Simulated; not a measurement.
# CaSi2 (R-3m): coupling and resistivity against added charge

How do λ and ρ of CaSi2 (R-3m) move with the band filling? The first relaxation steps of the session are not shown, so no cell shown is the starting entry, unless a step says so.

Calculated with an electronic-structure code; DFT PBEsol, scalar-relativistic, plane waves, PAW; PAW set soft_1.

## 1. The cell after earlier relaxation steps

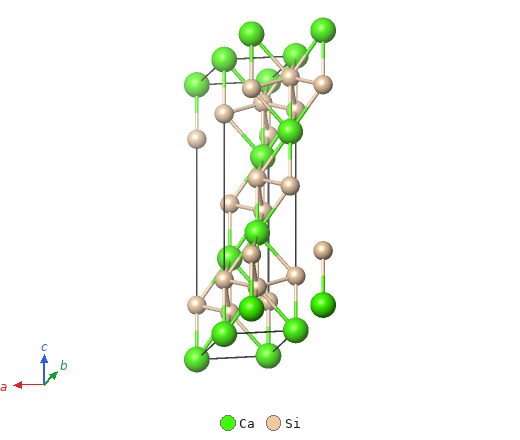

The starting structure, seen from a free direction (calcium green, silicon light orange). 1×2×1 cells are drawn. This picture shows the conventional cell, with its axes. Some periodic images of atoms are drawn too.

## 2. Relaxing tightly for phonons

Phonons are second derivatives about the minimum, so the remaining forces must be small: the thresholds are tightened. Earlier relaxation steps are not shown.

The input, input.yaml:

```yaml
crystal:
  lattice:
    - [1.9058343626, 1.1003339823, 5.2162338205]
    - [-1.9058343626, 1.1003339823, 5.2162338205]
    - [0.0, -2.2006679646, 5.2162338205]
  atoms:
    - { symbol: Ca, position: [0.0, 0.0, 0.0] }
    - { symbol: Si, position: [0.802397259, 0.802397259, 0.802397259] }
    - { symbol: Si, position: [0.197602741, 0.197602741, 0.197602741] }
kpoints:
  mp_grid: { grid: [9, 9, 9] }
hamiltonian:
  xc: pbesol
  pseudopotentials: { kind: paw, paw: { folder: soft_1 }, xc_functional: pbe }
scf:
  occupations: { method: methfessel_paxton, width: 0.2 }
output:
  forces: true
  stress: true
  eigenvalues: true
relax:
  adjacent_minimum: "off"
  f_tol: 0.001
  max_steps: 60
  cell: { stress_tol: 0.01 }
```

On the command line:

```bash
$ dft run input.yaml --threads 4 --pin off --max-ram 12288MiB --backend cpu --events-out ev --progress --plain --runs-dir out
```

Numbers of over 12 decimals in the logs are rounded to 6 here.

What it wrote:

```text
[the first part of the log is left out]
  E_paw        = -1838.959247  (= ΣΔE_a)
  E_vpaw       = -75.367263  (= ΣTr[D̂ρ^β])
  E_aug_tail   = 0.000072  (compensation charges beyond the density's cutoff)
  E_ewald      = -885.993267
  E_core_change = 0.181916  (= ΣΔE_core)
  E_smearing   = -0.000457  (= −TS)
  E_closure    = 0.000000  (closes the sum)
  Σ components = -3037.972217   (vs F -3037.972217, Δ=0.00e0)
--- Forces (eV/Å), atoms counted from 1 ---
  atom   1  Ca    -0.00000000     0.00000000     0.00000000
  atom   2  Si     0.00000000     0.00000000     0.00002540
  atom   3  Si    -0.00000000    -0.00000000    -0.00002540
  max |Σ_I F_I| component: 1.85e-17 eV/Å
--- Stress (GPa, compression-positive) ---
        0.001493      -0.000000      -0.000000
       -0.000000       0.001493      -0.000000
       -0.000000       0.000000       0.001248
  P = ⅓ Tr σ = 0.0014 GPa (0.014 kbar)
--- Band table (eV; the first three rows and the last of 85) ---
  k-point 0: bands = ["-33.2230", "-14.3703", "-14.2913", "-14.2913", "-3.8010", "3.2343", "5.0676", "6.5306", "6.5306", "9.5611", "10.4717", "10.4720", "10.4720"]
  k-point 1: bands = ["-33.2213", "-14.3670", "-14.3109", "-14.2957", "-3.6433", "3.2028", "5.2764", "5.6268", "6.2750", "9.7810", "10.1115", "10.2531", "10.8149"]
  k-point 2: bands = ["-33.2170", "-14.3599", "-14.3586", "-14.3069", "-3.1818", "2.8807", "4.4494", "5.7662", "5.7830", "8.9010", "9.4560", "10.4893", "10.8717"]
  k-point 84: bands = ["-33.2212", "-14.3814", "-14.3110", "-14.2960", "-3.3357", "1.7156", "5.6121", "6.5511", "8.1473", "8.5566", "9.3194", "9.5022", "10.8639"]
--- Relaxed structure (3 steps of the walk, 3 accepted, 1 SCFs on fresh bases) ---
  F+E_penalty+E_count = -3037.97221718 eV   max|allowed force component| = 2.540e-5 eV/Å   (the final SCF, on the basis selected at the relaxed cell)
  cell:  # Å, volume = 65.6192 Å³
    - [1.905853, 1.100345, 5.215088]
    - [-1.905853, 1.100345, 5.215088]
    - [0, -2.200690, 5.215088]
  atoms:
    - { symbol: Ca, position: [0, 0, 0] }
    - { symbol: Si, position: [0.802417, 0.802417, 0.802417] }
    - { symbol: Si, position: [0.197583, 0.197583, 0.197583] }
```

It took 2.7 s on 4 threads of Intel Xeon 6975P-C (Granite Rapids), shared host; peak memory 0.47 GiB.

Little changed from the start: no atom moved by 0.005 Å and no cell edge by 0.1 %.

This step gave:

- pressure: 0.001412 GPa
- volume per atom: 21.87 Å³/atom
- metallic on mesh: yes
- gap on the k-mesh: 0 eV

The largest force is now 2.5e-5 eV/Å and the largest stress component 0.0015 GPa, small enough for phonons.

## 3. Electron–phonon run: q 3×3×3, k 6×6×6, scattering 12×12×12

Phonons, couplings and the Boltzmann equation in one run.

The input, input.yaml:

```yaml
crystal:
  lattice:
    - [1.9058531628, 1.1003448366, 5.2150876096]
    - [-1.9058531628, 1.1003448366, 5.2150876096]
    - [0.0, -2.2006896732, 5.2150876096]
  atoms:
    - { symbol: Ca, position: [0.0, 0.0, 0.0] }
    - { symbol: Si, position: [0.8024174728, 0.8024174728, 0.8024174728] }
    - { symbol: Si, position: [0.1975825272, 0.1975825272, 0.1975825272] }
kpoints:
  mp_grid: { grid: [6, 6, 6] }
hamiltonian:
  xc: pbesol
  pseudopotentials: { kind: paw, paw: { folder: soft_1 }, xc_functional: pbe }
scf:
  occupations: { method: methfessel_paxton, width: 0.2 }
output:
  eigenvalues: true
phonons:
  method: dfpt
  qmesh: [3, 3, 3]
  temperatures: { t_max: 1000, t_step: 50 }
  qpath:
    path:
      - [[0.0, 0.0, 0.0], [0.5, 0.5, 0.5], [0.80365475, 0.19634525, 0.5]]
      - [[0.5, -0.19634525, 0.19634525], [0.5, 0.0, 0.0], [0.0, 0.0, 0.0], [0.34817262, -0.34817262, 0.0]]
      - [[0.65182738, 0.0, 0.34817262], [0.5, 0.0, 0.5], [0.0, 0.0, 0.0]]
    npoints: 10
  electrical_resistivity:
    mesh: [12, 12, 12]
    temperatures: [20.0, 50.0, 77.0, 100.0, 150.0, 200.0, 300.0, 400.0, 600.0, 800.0]
```

What it wrote:

```text
Warning: phonons: the dynamical matrix that this run interpolates holds no multipole term above the dipole-dipole one, and a site of this crystal is no centre of inversion, so its interpolated transverse optical and acoustic branches and sound speeds can stay off near Gamma, and the density of states and the thermodynamics with them. What a run solves at a wave vector of phonons.qpoints, Gamma apart, where the deck admits one, is free of this, and under fd what a larger phonons.supercell samples
[...]
Crystal: 3 atoms, lattice volume = 65.619 Å³
Basis set: ecut = 420 eV, 1271 PW (Γ), exchange–correlation on 80×80×80 points (8 copies of the dense FFT grid, shifted against one another)
Bands: 13, of which v1, the nominal top of the filled ones, is band 9 counted from 1 (8 counted from 0)
Symmetry: 12 space group operations
k-points: 32 of 216
[...]
SCF iter   1: F=—  HF=-3038.345693 eV  |F-HF|=—  |Δ(HF+E_count)|=         —  Δρ=3.39e-2  dr2=1.19e0  ethr=3.10e-3  ⟨swp⟩=6.9  Hψ=2983  notcnv=0
[...]
SCF iter   9: F=-3037.948263 eV  HF=-3037.948263 eV  |F-HF|=0.00e0  |Δ(HF+E_count)|=  1.23e-10  S|Δr|=    0.00e0  Δρ=1.31e-7  dr2=7.65e-12  ethr=1.00e-12  ⟨swp⟩=7.0  Hψ=2210  notcnv=0
SCF 1 converged in 9 iterations: F = -3037.948263 eV  dr2 = 7.65e-12
[...]
iter 1 solved again at ethr=5.09e-7 eV; its pass at ethr=3.10e-3 eV (dr2=9.17e-5 eV) is discarded
SCF iter   1: F=—  HF=-3037.948260 eV  |F-HF|=—  |Δ(HF+E_count)|=         —  Δρ=5.16e-7  dr2=1.69e-10  ethr=5.09e-7  ⟨swp⟩=3.0  Hψ=4101  notcnv=0
eigensolver tolerance schedule: the retry pair's looser diagonalisation over-reported the residual by 542797.35 of it (diagonalisation noise at an unbounded share of the residual, at the tolerance the schedule requests for it); recorded, not acted on — ethr = c·dr2/N_el stays at c = 1.0e-1
[...]
SCF iter   2: F=—  HF=-3037.948263 eV  |F-HF|=—  |Δ(HF+E_count)|=   3.00e-6  S|Δr|=    0.00e0  Δρ=2.33e-7  dr2=4.03e-11  ethr=1.00e-12  ⟨swp⟩=3.9  Hψ=1090  notcnv=0
[...]
SCF iter   4: F=-3037.948263 eV  HF=-3037.948263 eV  |F-HF|=0.00e0  |Δ(HF+E_count)|=  9.09e-13  S|Δr|=    0.00e0  Δρ=2.97e-8  dr2=1.02e-12  ethr=1.00e-12  ⟨swp⟩=1.3  Hψ=972  notcnv=0
SCF 2 converged in 4 iterations: F = -3037.948263 eV  dr2 = 1.02e-12
phonons: the bands overlap, so this run is a metal and interpolates without the dipole-dipole term. If the crystal is really an insulator or semiconductor, its LO-TO splitting is missing
NSCF: frozen V_eff on 32 k-points
[...]
DFPT response loops at q = (0, 0, 0) (fractional): preconditioner auto → Kerker (q_TF=auto, 2.199 Å⁻¹) (partly filled bands, converged f_vac=0.000); β = 1.00, the filter's whole step (`scf.mixing.beta` (0.50) is not read by the response loops under this deck's `scf.mixing.preconditioner`; to damp them name `kerker` or `kerker_dos`, under which they read `scf.mixing.beta`, and type it under 1.00, their step now; both keys bind the ground state too); Broyden in place of MSR1
[...]
SCF iter   1: F=—  HF=-3038.345693 eV  |F-HF|=—  |Δ(HF+E_count)|=         —  Δρ=3.39e-2  dr2=1.19e0  ethr=3.10e-3  ⟨swp⟩=6.9  Hψ=2983  notcnv=0
[...]
SCF iter   9: F=-3037.948263 eV  HF=-3037.948263 eV  |F-HF|=0.00e0  |Δ(HF+E_count)|=  1.22e-10  S|Δr|=    0.00e0  Δρ=1.31e-7  dr2=7.65e-12  ethr=1.00e-12  ⟨swp⟩=3.0  Hψ=1013  notcnv=0
SCF 3 converged in 9 iterations: F = -3037.948263 eV  dr2 = 7.65e-12
[...]
SCF converged after 9 iterations
Stability not checked: this state was not tested for a lower state beside it, because cold or Methfessel-Paxton smearing, or corrected tetrahedra, fill the levels in a way that the test cannot read (fill_not_monotonic; see scf.lower_state_search)
Free energy (F): -3037.948263 eV
[...]
Internal energy: -3037.945915 eV  (E = F + TS)
E sigma→0 (E₀):  -3037.947676 eV
Entropy (-TS):   -0.002348 eV (-0.783 meV/atom)
Fermi energy:    7.499041 eV
[...]
--- Band table (eV; the first three rows and the last of 32) ---
  k-point 0: bands = [... 5 lower, 3.2341, 5.0635, 6.5398, 6.5398, 9.5713, 10.4679, 10.4679, 10.4790]
  k-point 1: bands = [... 5 lower, 3.1249, 4.9504, 5.5143, 6.0367, 9.3866, 9.8209, 10.3284, 11.3073]
  k-point 2: bands = [... 5 lower, 1.7262, 4.3870, 5.3314, 6.1720, 7.9101, 8.7577, 10.5583, 10.9526]
  k-point 31: bands = [... 5 lower, 1.5527, 6.8990, 6.8990, 7.9267, 8.9992, 9.2026, 9.2026, 10.3782]
--- Phonons (Γ-DFPT): 4 representative perturbations + reference (Σ response iterations 16) ---
  ASR residual: 1.040e-4 → 0.000e0 eV/Å²; symmetrization residual: 1.908e-7 eV/Å²
  ASR residual per site (eV/Å²): 1.04e-4 4.83e-5 4.83e-5
  Γ frequencies (cm⁻¹): 0.00 0.00 0.00 171.40 171.40 264.48 354.31 419.70 419.70
--- Phonons (arbitrary-q DFPT): 6 irreducible q on the 3×3×3 mesh ---
  q = [0.0000, 0.0000, 0.0000] (star 1, of the zone-centre solve; hermiticity 3.92e-8, symmetrization 1.42e-14): -0.00 -0.00 -0.00 171.40 171.40 264.48 354.31 419.70 419.70
  q = [0.0000, 0.0000, 0.3333] (star 6, 6 solved perturbations on 126 of 216 k-point pairs; hermiticity 2.98e-8, symmetrization 1.25e-13): 85.03 126.76 185.14 185.40 209.63 242.63 348.20 388.68 396.93
  q = [0.0000, 0.3333, 0.3333] (star 6, 4 solved perturbations in 684 linear systems a pass and spin channel, the states on 216 of 216 k-point pairs; hermiticity 2.52e-8, symmetrization 6.11e-13): 115.64 143.61 162.88 181.02 204.92 233.64 346.97 399.49 400.27
[...]
sum rule: each row above includes the acoustic sum rule's correction from the zone centre's row sums; it moved no ω² by more than (0.84 cm⁻¹)²
  mesh force constants: q→R imaginary residual 2.70e-16; ASR residual 1.040e-4 → 0.000e0 eV/Å²; symmetrization residual 5.329e-15 eV/Å²
  interpolated dispersion: 73 rows × 9 modes
  density of states and harmonic sums: on the 21×21×21 q-mesh, interpolated from the force constants of a 3×3×3 supercell (no non-analytic term)
  largest difference from the sums on the solved wave vectors: F 2.27e-2 eV, S 3.22e-5 and C_V 9.55e-6 eV/K
  zero-point energy: 0.135292 eV/cell   skipped modes (ω ≤ 0): 3   left out of the sums: 3.60e-5 of the cell's modes: C_V's classical limit lies that fraction below 3 k_B per atom; for a crystal, a wire or a layer, F and S can be off by more, and a phonons.interpolated_qmesh denser along its periods is the remedy for the sampling
--- Electrical resistivity: potentials and phonons of a 3×3×3 supercell ---
  scattering by harmonic phonons alone, with no dipole-dipole term; scattering by other electrons, impurities, surfaces and spin disorder is left out, and so is spin–orbit coupling
  the resistivity is that of a variational response, whose dependence on the energy is improved iteratively
  at the Fermi level of each mesh (of a tensor a third of its trace):
           mesh   spin    states/(eV spin)  plasma energy (eV)         λ      λ_tr    ħω_log (meV)
       12×12×12                     0.5150              2.4887    0.1767    0.2385          26.076
          6×6×6                     0.3187              2.3682    0.1365    0.1666          26.574
          3×3×3                     0.2610              2.4776    0.1285    0.1432          26.692
  resistivity on the deck's mesh, µΩ·cm:
     T (K)       trace/3  mesh converged            xx            yy            zz    lowest order   relaxation time
     20.00     1.1752e-2              no     1.4824e-2     1.4824e-2     5.6060e-3       2.8233e-2         1.9613e-2
     50.00     7.6232e-1              no     9.3347e-1     9.3347e-1     4.2002e-1        1.1467e0         8.0570e-1
     77.00      3.0895e0              no      3.6544e0      3.6544e0      1.9597e0        4.1301e0          3.1103e0
    100.00      6.0288e0              no      7.0177e0      7.0177e0      4.0509e0        7.5537e0          5.9633e0
    150.00      1.3693e1              no      1.5689e1      1.5689e1      9.7020e0        1.5903e1          1.3351e1
    200.00      2.1635e1              no      2.4652e1      2.4652e1      1.5602e1        2.4306e1          2.1013e1
    300.00      3.6391e1              no      4.1348e1      4.1348e1      2.6477e1        4.0167e1          3.5278e1
    400.00      4.9655e1              no      5.6476e1      5.6476e1      3.6015e1        5.5014e1          4.8092e1
    600.00      7.3477e1              no      8.4139e1      8.4138e1      5.2153e1        8.3213e1          7.1006e1
    800.00      9.5264e1              no      1.1001e2      1.1001e2      6.5772e1        1.1035e2          9.1814e1
  mean free path at 20 K (of a tensor a third of its trace): 74664 nm by what each carries, 40117 by the Fermi surface alone
[...]
Hall coefficient in a weak field at 50 K (a third of the trace): 7.455e-11 m³/C (as a tensor it moves by 24.3 % between the two finest meshes); by each state's relaxation time: -3.074e-11 m³/C; by a constant relaxation time: 2.952e-10 m³/C
[...]
the resistivity times a path that all electrons share, by the Fermi surface of the deck's mesh alone (a third of the trace): 4.122e-15 Ω·m²
  not converged in the mesh (λ; λ_tr; the resistivity at 20 K by 53.95 %; the resistivity at 50 K by 8.39 %; the resistivity at 77 K by 14.56 %; the resistivity at 100 K by 14.58 %; the resistivity at 150 K by 12.44 %; the resistivity at 200 K by 11.90 %; the resistivity at 300 K by 10.32 %; the resistivity at 400 K by 10.57 %; the resistivity at 600 K by 9.18 %; the resistivity at 800 K by 10.29 %): between neighbou [...]
  vibrations of 27 cells: unjudged by the run; compare a larger repeat
  the changes of the potential over all sites missed a rigid shift's by 0.00 % (the site terms' by 0.03 %)
  at the force constants' own smearing the fine mesh and the k-points of their solves give squared frequencies that differ by 5.4 % of the larger at the most, at (0, 0, 0)
```

Elapsed: 6 min, on 4 threads; peak memory 4.8 GiB; 23 min of CPU time.

This step gave:

| Item | Value |
| --- | --- |
| zero point energy | 0.1353 eV/cell |
| share of imaginary modes in the plain interpolation between solved wavevectors | 0 |
| highest frequency, solved or plainly interpolated | 425.9 cm⁻¹ |
| Debye temperature (second moment) | 491 K |
| resistivity at 300 K | 36.39 μΩ cm, mean of the axes |
| coupling constant λ | 0.1767 |
| density of states at the Fermi level | 0.515 states/eV a spin and cell |
| log mean phonon energy ħω_log | 26.08 meV |
| transport coupling constant λ_tr | 0.2296, 0.2296, 0.2563 (xx, yy, zz) |
| Drude plasma energy | 2.209, 2.209, 2.97 eV (xx, yy, zz) |
| resistivity times mean free path | 45.18, 45.18, 33.3 × 10⁻¹⁶ Ω m² (xx, yy, zz) |
| second-moment phonon energy ħω₂ | 31.59 meV, from the broadened α²F curve |

Solved on the 3×3×3 mesh alone; all other wavevectors are interpolated. The phonon branches at the labelled points (cm⁻¹):

```
     point  branch 1  branch 2  branch 3  branch 4  branch 5  branch 6  branch 7  branch 8  branch 9
         Γ         0         0         0       171       171       264       354       420       420
         T       113       113       132       132       189       225       369       426       426
        H2       156       158       190       200       216       228       354       355       389
jump to H0       156       158       190       200       216       228       354       355       389
         L        82       150       187       197       221       240       359       366       391
         Γ         0         0         0       171       171       264       354       420       420
        S0       158       158       192       202       221       222       351       356       389
jump to S2       158       158       192       202       221       222       351       356       389
         F       135       149       166       191       195       237       361       382       396
         Γ         0         0         0       171       171       264       354       420       420
```

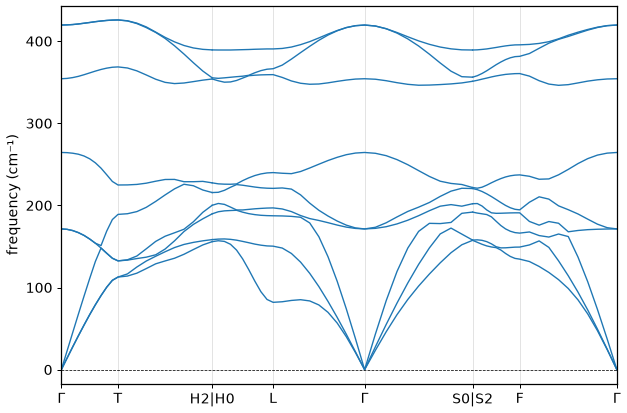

Phonon branches along the path.

The Eliashberg function α²F has structure finer than the step of the table below, so its rows give means over 5 meV, whole bins alone (the curve runs from 0.206 to 52.4 meV). Peaks (meV: height): α²F 26.5: 0.201, 29.4: 0.141, 43.0: 0.202, 49.1: 0.409, 51.6: 0.0896; α²F tr 22.4: 0.133, 26.9: 0.272, 29.4: 0.276, 43.0: 0.366, 49.1: 0.348.

The Eliashberg function α²F by phonon energy; means over each step:

```
phonon energy (meV)      α²F   α²F tr
                  5  0.00195  0.00112
                 10  0.00821  0.00629
                 15   0.0264   0.0337
                 20   0.0626   0.0979
                 25    0.105    0.146
                 30   0.0717    0.144
                 35  0.00103  0.00134
                 40  0.00330  0.00803
                 45    0.126    0.142
```

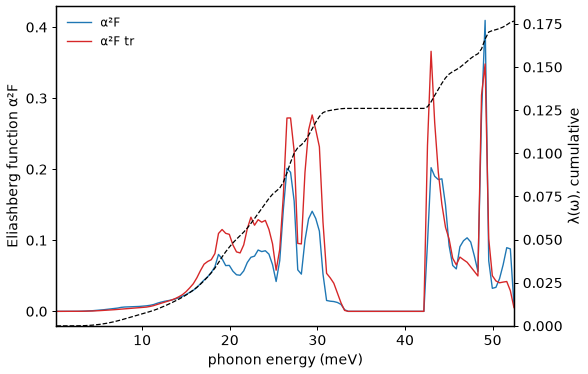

Eliashberg function α²F, plotted against phonon energy. The dashed line is the running λ.

Phonon-limited, linearised Boltzmann equation on a 12x12x12 mesh. The resistivity by temperature; values in μΩ cm:

```
temperature (K)  along x  along z
             20   0.0148  0.00561
             50    0.933     0.42
             77     3.65     1.96
            100     7.02     4.05
            150     15.7     9.70
            200     24.6     15.6
            300     41.4     26.5
            400     56.5     36.0
            600     84.1     52.1
            800      110     65.8
```

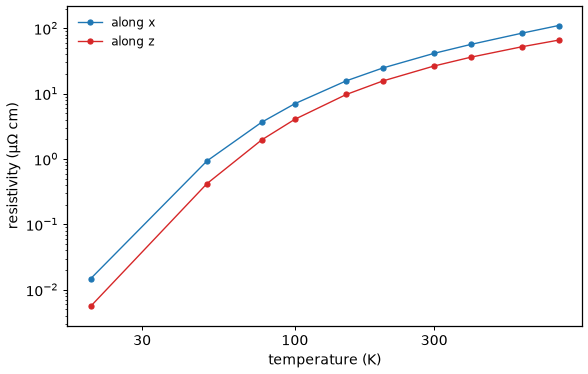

Resistivity against temperature.

Resistivity, by row:

```
T (K)  ρ_xx (μΩ cm)     ρ_yy      ρ_zz  ρ by Ziman's lowest order, mean  ρ by relaxation times, mean  within 2 % of the coarser mesh
   20       0.01482  0.01482  0.005606                          0.02823                      0.01961                              no
   50        0.9335   0.9335      0.42                            1.147                       0.8057                              no
   77         3.654    3.654      1.96                             4.13                         3.11                              no
  100         7.018    7.018     4.051                            7.554                        5.963                              no
  150         15.69    15.69     9.702                             15.9                        13.35                              no
  200         24.65    24.65      15.6                            24.31                        21.01                              no
  300         41.35    41.35     26.48                            40.17                        35.28                              no
  400         56.48    56.48     36.02                            55.01                        48.09                              no
  600         84.14    84.14     52.15                            83.21                        71.01                              no
  800           110      110     65.77                            110.3                        91.81                              no
```

Some points of the scattering mesh along the symmetry lines, up to three branches each (those of largest λ), at most 39 rows; the frequencies are those of the scattering step, which can differ from the solved and plainly interpolated ones; single rows converge slowly. Mode couplings:

```
    q1      q2      q3  branch  ħω (meV)     λ_q  half width (meV)
0.3333  0.3333  0.3333       3      18.2  0.0354             0.019
0.3333  0.3333  0.3333       6     31.51  0.0238            0.0383
0.3333  0.3333  0.3333       7     46.01  0.0394             0.135
0.4167       0       0       2     17.99  0.0317            0.0166
0.4167       0       0       8     47.64  0.0882             0.324
0.4167       0       0       9     48.95  0.0388             0.151
0.0833       0       0       2      4.63  0.0894            0.0031
0.0833       0       0       3      7.48   0.403            0.0365
0.0833       0       0       7     44.15   0.221             0.698
0.3333       0  0.3333       2      17.9  0.0341            0.0177
0.3333       0  0.3333       5     25.53   0.116             0.122
0.3333       0  0.3333       7     43.45  0.0133            0.0405
```

(Continued in part 2 of 4.)

[Logs are printed without paths, hosts, clocks, repeated set-up lines and the standing remarks that a program may print on its own settings, such as how far it seeks lower states.]

[Hosts, paths, dates, database ids (printed as entryN), source tags and the programs' standing remarks are cut or masked in the printed files.]
